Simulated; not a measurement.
## A series of single points on MoS2

System: MoS2 (P-1, 6 atoms in the cell).
Method: DFT, LDA, PAW with the program's default frozen-core files, scalar-relativistic, no spin polarisation.

The 5 runs differ only in the geometry, by a strain of the cell at fixed fractional positions. Against run 3, the strain is εxx = 0.01 η, εxy = η, εxz = η, εyy = 0.01 η, εyz = η and εzz = 0.01 η. The structure derives from an entry of the Crystallography Open Database.

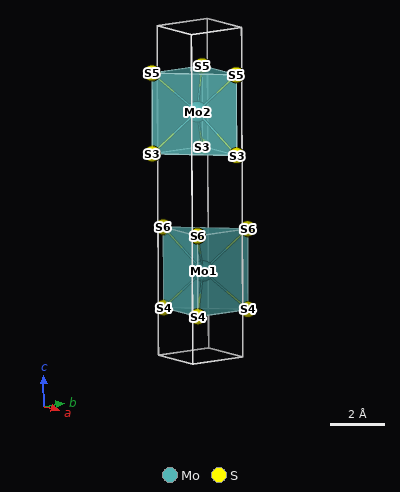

Figure 1. The structure of run 3 (polyhedral view of the cell of the calculation, seen slightly off an axis; polyhedra are completed across the faces of the cell; atoms are numbered from 1 in the order of the input).

## Input of run 3
```yaml
crystal:
  lattice:
    - [3.1610016016, -0.015805008, -0.015805008]
    - [-1.5941883392, 2.7454101924, -0.0057850344]
    - [-0.061475, -0.061475, 12.295]
  atoms:
    - { symbol: Mo, position: [0.3333333333, 0.6666666667, 0.25] }
    - { symbol: Mo, position: [0.6666666667, 0.3333333333, 0.75] }
    - { symbol: S, position: [0.3333333333, 0.6666666667, 0.6275] }
    - { symbol: S, position: [0.6666666667, 0.3333333333, 0.1275] }
    - { symbol: S, position: [0.3333333333, 0.6666666667, 0.8725] }
    - { symbol: S, position: [0.6666666667, 0.3333333333, 0.3725] }
kpoints:
  mp_grid: { grid: [10, 10, 3] }
scf:
  occupations: { method: fermi_dirac, width: 0.03 }
hamiltonian:
  xc: lda
  pseudopotentials: { kind: paw }
output:
  forces: true
  stress: true
  eigenvalues: true
  efg: { contact_densities: true }
```

Command:
```bash
dft run input.yaml --threads 2 --pin off --max-ram 8192MiB --backend cpu --events-out ev --progress --plain --runs-dir out
```

Run 2 differs from it as follows:
```diff
-    - [3.1610016016, -0.015805008, -0.015805008]
-    - [-1.5941883392, 2.7454101924, -0.0057850344]
-    - [-0.061475, -0.061475, 12.295]
+    - [3.1610016016, -0.031610016, -0.031610016]
+    - [-1.6078758777, 2.7533126964, -0.0115700689]
+    - [-0.12295, -0.12295, 12.295]
```

## Results, with one run withheld

| run | strain parameter η (%) | free energy per atom, from the lowest run given (meV) | pressure (GPa) |
| --- | --- | --- | --- |
| 1 | −1.0051 | 17.90 | 1.55 |
| 2 | −0.5025 | ? | ? |
| 3 | 0.0000 | 0.00 | 1.11 |
| 4 | 1.5076 | 6.31 | 1.27 |
| 5 | 2.0102 | 16.74 | 1.53 |

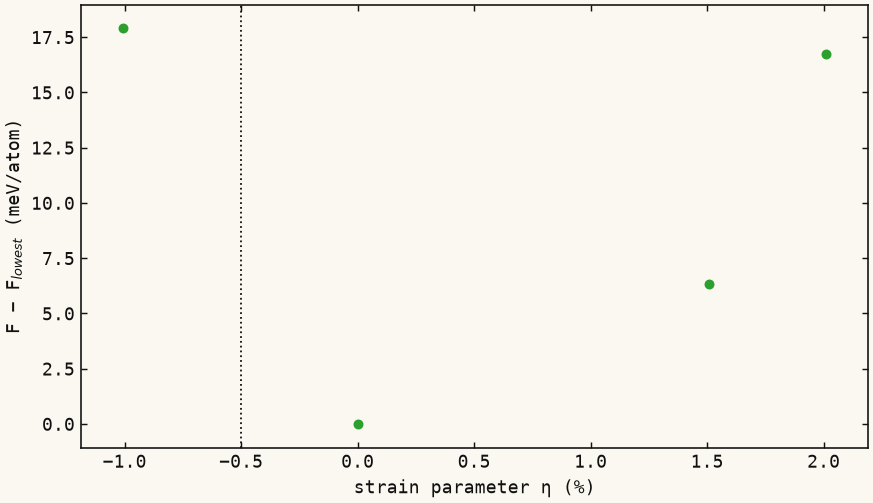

Figure 2. Free energy per atom of the runs given; the dotted line marks run 2.

What should run 2 give?

A quadratic polynomial in the coordinate, fitted to the 4 runs given, misses them by at most 0.18 meV per atom. With x = η − 0.6282, it reads F = −2.1404 + 1.8317 x + 8.6174 x² (meV per atom). At run 2 it gives 6.81 meV per atom, and the run itself gives 6.65. The fit has its minimum at η = 0.5219 %.

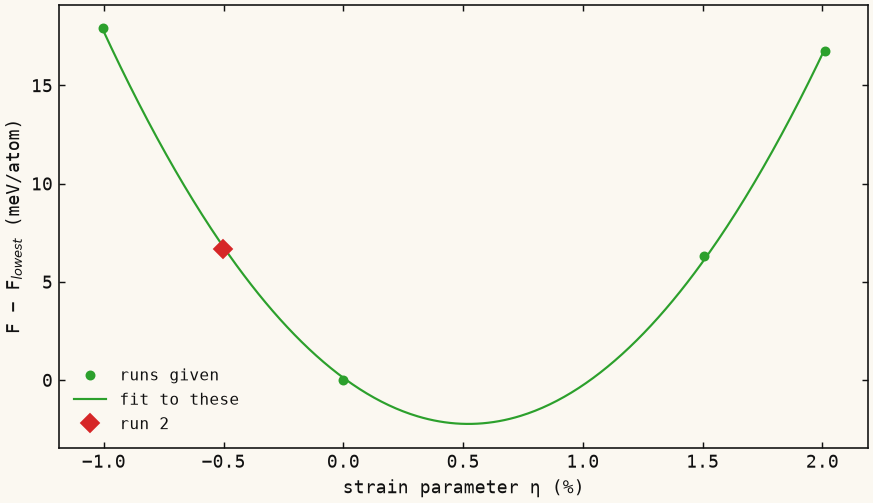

Figure 3. The fit and the withheld run.

## Output, shortened to warnings, some set-up lines, iterations and results (run 2)
```
Basis set: ecut = 420 eV, 2073 PW (Γ)
Symmetry: 2 space group operations
k-points: 152 of 300
Initial density: superposition of atomic densities (neutral atoms: chi_scale 0, normalization atom), corrected by the library's trained network
[...]
SCF iter   1: F=—  HF=-13169.637249 eV  |F-HF|=—  |Δ(HF+E_count)|=         —  Δρ=7.83e-3  dr2=3.61e-2  ethr=1.77e-3  ⟨swp⟩=7.2  Hψ=21834  notcnv=0
SCF iter   2: F=—  HF=-13169.636432 eV  |F-HF|=—  |Δ(HF+E_count)|=   8.16e-4  Δρ=4.23e-3  dr2=6.75e-3  ethr=6.95e-5  ⟨swp⟩=2.1  Hψ=9226  notcnv=0  defer=193
SCF iter   3: F=—  HF=-13169.636637 eV  |F-HF|=—  |Δ(HF+E_count)|=   2.05e-4  Δρ=2.00e-3  dr2=1.92e-3  ethr=1.30e-5  ⟨swp⟩=1.5  Hψ=5103  notcnv=0  defer=193
SCF iter   4: F=—  HF=-13169.636665 eV  |F-HF|=—  |Δ(HF+E_count)|=   2.72e-5  Δρ=1.95e-4  dr2=1.28e-4  ethr=3.70e-6  ⟨swp⟩=2.2  Hψ=7314  notcnv=0  defer=193
SCF iter   5: F=—  HF=-13169.636657 eV  |F-HF|=—  |Δ(HF+E_count)|=   7.58e-6  Δρ=5.25e-5  dr2=4.05e-6  ethr=2.46e-7  ⟨swp⟩=2.0  Hψ=6689  notcnv=0  defer=193
SCF iter   6: F=—  HF=-13169.636658 eV  |F-HF|=—  |Δ(HF+E_count)|=   1.07e-6  Δρ=1.65e-5  dr2=7.21e-7  ethr=7.78e-9  ⟨swp⟩=2.0  Hψ=7103  notcnv=0  defer=193
SCF iter   7: F=—  HF=-13169.636658 eV  |F-HF|=—  |Δ(HF+E_count)|=   7.38e-8  Δρ=8.21e-6  dr2=3.59e-7  ethr=1.39e-9  ⟨swp⟩=2.0  Hψ=6647  notcnv=0  defer=193
SCF iter   8: F=-13169.636658 eV  HF=-13169.636658 eV  |F-HF|=1.07e-9  |Δ(HF+E_count)|=   2.74e-8  Δρ=2.14e-6  dr2=5.00e-9  ethr=1.92e-10  ⟨swp⟩=6.8  Hψ=19822  notcnv=0
SCF 1 converged in 8 iterations: F = -13169.636658 eV  dr2 = 5.00e-9
SCF converged after 8 iterations
Free energy (F): -13169.636658 eV
Harris-Foulkes:  -13169.636658 eV  (|F-HF|=1.07e-9)
Internal energy: -13169.636658 eV  (E = F + TS)
E sigma→0 (E₀):  -13169.636658 eV
Entropy (-TS):   -0.000000 eV (-0.000 meV/atom)
Fermi energy:    11.311882 eV
--- Per-component energies (eV) ---
  E_band       = -321.925506
  E_kinetic    = 1320.756010
  E_local      = -4095.516801  (includes V_loc(G=0)·N_el)
  E_nonlocal   = 413.029317
  E_hartree    = 1585.043400
  E_xc         = -754.022109
  E_vxc        = -813.643967  (∫ρ·V_xc dr)
  E_paw        = -8453.981050  (= ΣΔE_a)
  E_vpaw       = -316.637772  (= ΣTr[D̂ρ^β])
  E_aug_tail   = 0.000044  (compensation charges beyond the density's cutoff)
  E_ewald      = -3186.503893
  E_core_change = 1.558423  (= ΣΔE_core)
  E_smearing   = -0.000000  (= −TS)
  E_closure    = 0.000000  (closes the sum)
  Σ components = -13169.636658   (vs F -13169.636658, Δ=0.00e0)
--- Forces (eV/Å), atoms counted from 1 ---
  atom   1  Mo     0.19891701     0.00690629     0.03324839
  atom   2  Mo    -0.19891701    -0.00690629    -0.03324839
  atom   3  S     -0.22328012    -0.32081032    -0.75538894
  atom   4  S     -0.42553599    -0.32775642    -0.78945035
  atom   5  S      0.42553599     0.32775642     0.78945035
  atom   6  S      0.22328012     0.32081032     0.75538894
  max |Σ_I F_I| component: 5.55e-17 eV/Å
--- Stress (GPa, compression-positive) ---
       -1.030537       1.806262       3.071155
        1.806262      -1.001950       3.069589
        3.071155       3.069589       5.860861
  P = ⅓ Tr σ = 1.2761 GPa (12.761 kbar)
--- PAW observables at the nuclei: V_zz in 10²¹ V/m², potentials from the cell's mean, atoms counted from 1 ---
  atom   1  Mo V_zz =    -9.685979   η = 0.1838   by run symmetry: allowed
            electrostatic potential = -6351.587641 V   contact ρ = 592713.838667 e/Å³
  atom   2  Mo V_zz =    -9.685979   η = 0.1838   by run symmetry: allowed
            electrostatic potential = -6351.587641 V   contact ρ = 592713.838667 e/Å³
  atom   3  S  V_zz =    -6.317262   η = 0.0882   by run symmetry: allowed
            electrostatic potential = -1637.006274 V   contact ρ = 19607.390604 e/Å³
  atom   4  S  V_zz =    -6.370655   η = 0.1013   by run symmetry: allowed
            electrostatic potential = -1637.008000 V   contact ρ = 19607.388822 e/Å³
  atom   5  S  V_zz =    -6.370655   η = 0.1013   by run symmetry: allowed
            electrostatic potential = -1637.008000 V   contact ρ = 19607.388822 e/Å³
  atom   6  S  V_zz =    -6.317262   η = 0.0882   by run symmetry: allowed
            electrostatic potential = -1637.006274 V   contact ρ = 19607.390604 e/Å³
```

Warnings of the run: the field gradients leave out spin–orbit coupling.

Run times: 5 timed runs behind this (inputs of 6 atoms) took 13 to 16 s of wall time each (median 14 s), on 2 threads of Intel Xeon Platinum 8259CL (Skylake/Cascade Lake). The hosts were shared with other jobs. The program was a development build.
